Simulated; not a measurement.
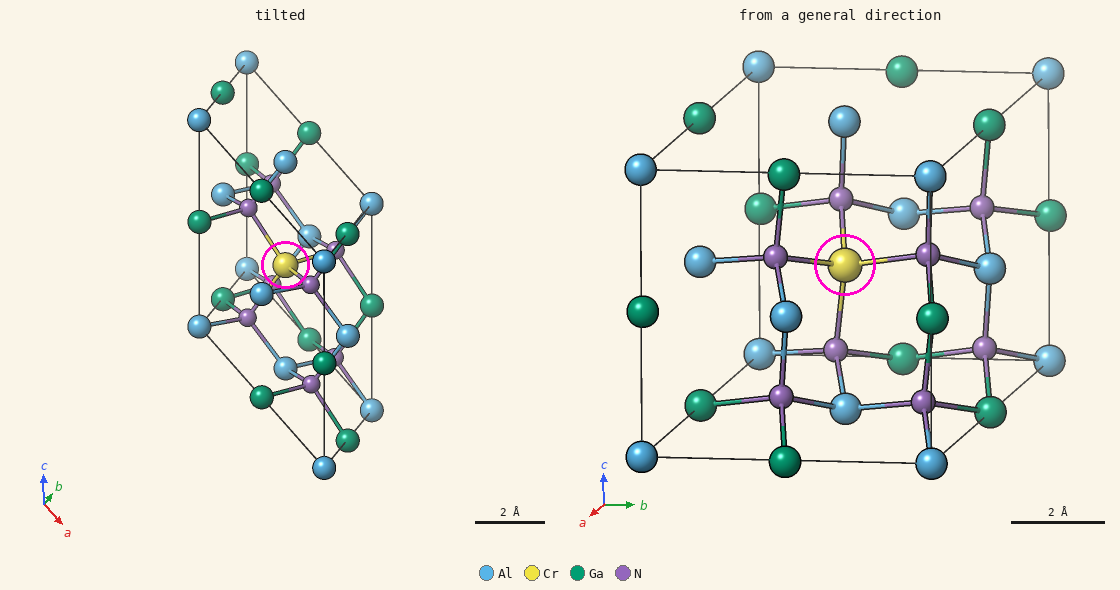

Ball-and-stick drawing of the structure, looking slightly off an axis and from a general direction. One supercell is framed, with atoms on its boundary repeated. The host is AlGaN2, in a cell of 16 sites, and the cell carries a charge of -1. A ring marks the defect's site.

Where does the cell differ from the host, and how?

Answer. Chromium on a gallium site (a substitutional impurity). It is bonded to four N in a tetrahedral arrangement at about 2.0 Å.

The calculation used DFT PBE, scalar-relativistic, plane waves, PAW, with a kinetic-energy cutoff of 420 eV, a 5×5×5 k-point grid, Gaussian smearing of 0.01 eV, collinear spins.

Is the defect magnetic?

Answer. Yes, 4.0 μB in the cell.

The atoms were relaxed in the host's cell with the program, DFT PBE, scalar-relativistic, plane waves, PAW.

The PBE relaxation behind this (16 atoms in its input) took 21 s (wall time) on 4 threads of Intel Xeon 6975P-C (Granite Rapids), with a peak memory of 0.9 GiB. The machine was shared with other jobs. The program was a development build.
